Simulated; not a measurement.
# How the atoms of KMgH₃ vibrate

KMgH₃ in the cubic space group Pm3̄m. The arrows show how the atoms move in one of the vibrations at the zone centre; half a period later all arrows turn round. Modes computed with LDA from force constants that density-functional perturbation theory gave on 2 × 2 × 2 wavevectors (a plane-wave cutoff of 420 eV and 6 × 6 × 6 k-points).

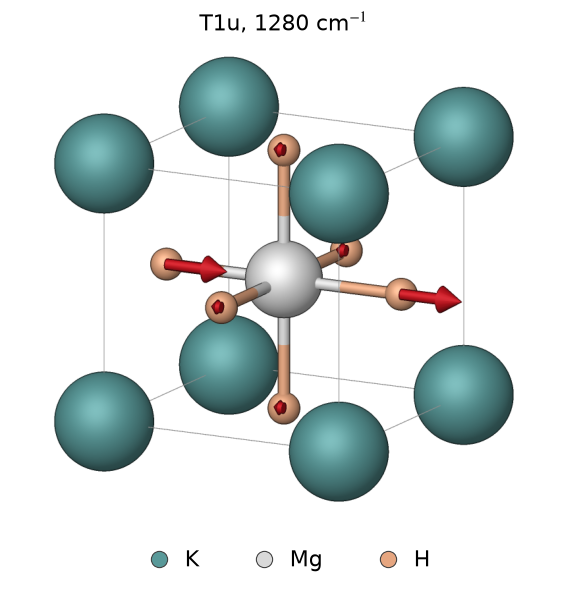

The T1u mode at 1280 cm⁻¹ is threefold, so the motion can also point elsewhere; in it H has 99 % of the kinetic energy. It absorbs infrared light. The electric field that a polar vibration sets up near the zone centre splits off a longitudinal mode at a higher frequency, which isn't drawn here.

Measured cost: 43 s on 4 threads of Arm Neoverse V2, shared host (DFPT phonons, LDA, KMgH3, 5 atoms, k-mesh 6×6×6, cutoff 420 eV, q-mesh 2×2×2).
